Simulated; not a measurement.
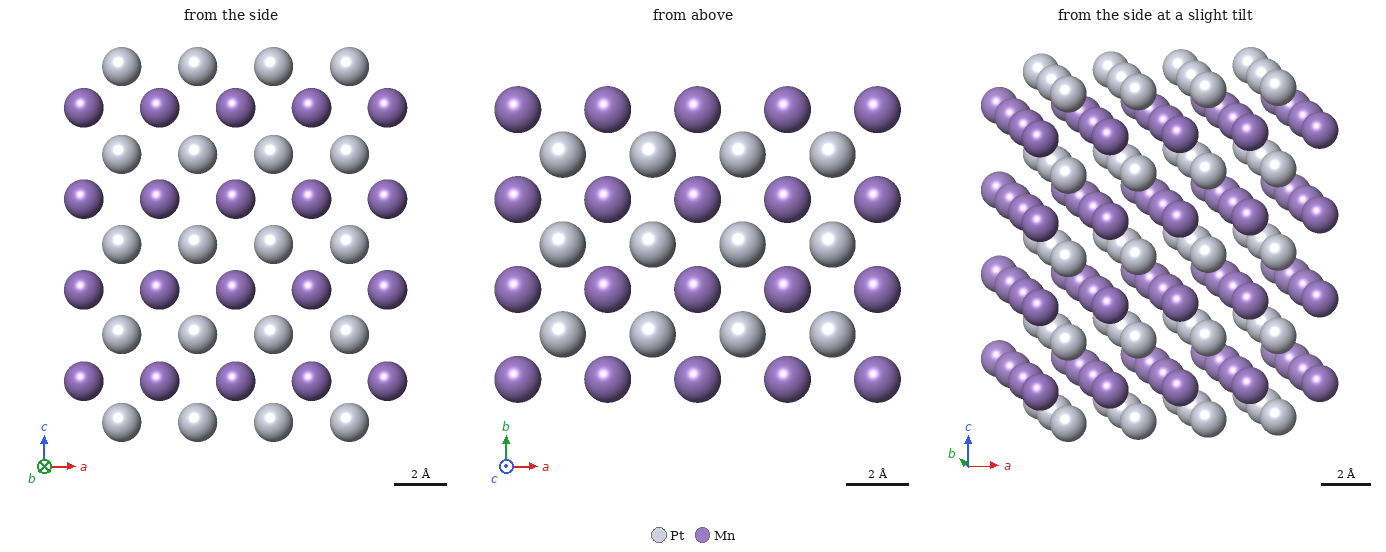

A spheres-only picture of a periodic slab, seen from the side, from above and from the side at a slight tilt. The surface normal points up in side views; the vacuum is left out. 4×3 cells are drawn in the plane, with atoms at the edges repeated.

The cell holds 4 Mn, 5 Pt. The slab was cut from bulk MnPt (P4/mmm).

**With which atoms do the two faces end?**

The top face ends in Pt, the bottom face in Pt. The two faces are alike.

**What is the thickness of the slab?**

About 14 Å from the lowest to the highest atom.

**What is the stacking of atomic planes, top to bottom?**

Nine planes: Pt / Mn / Pt / Mn / Pt / Mn / Pt / Mn / Pt.

**Name the surface by its Miller indices.**

(0 0 1).

The structure was taken from a structure as deposited in the Crystallography Open Database, from which a slab was cut. The atoms were relaxed in a fixed cell with the program, DFT PBE, scalar-relativistic, plane waves, PAW.

Timing: the PBE relaxation behind this (9 atoms in its input) took 2 min of wall time on 2 threads of AMD EPYC 9R45 (Zen 5), with a peak memory of 1.3 GiB. The host was shared, so the time is rough. The program was a development build.
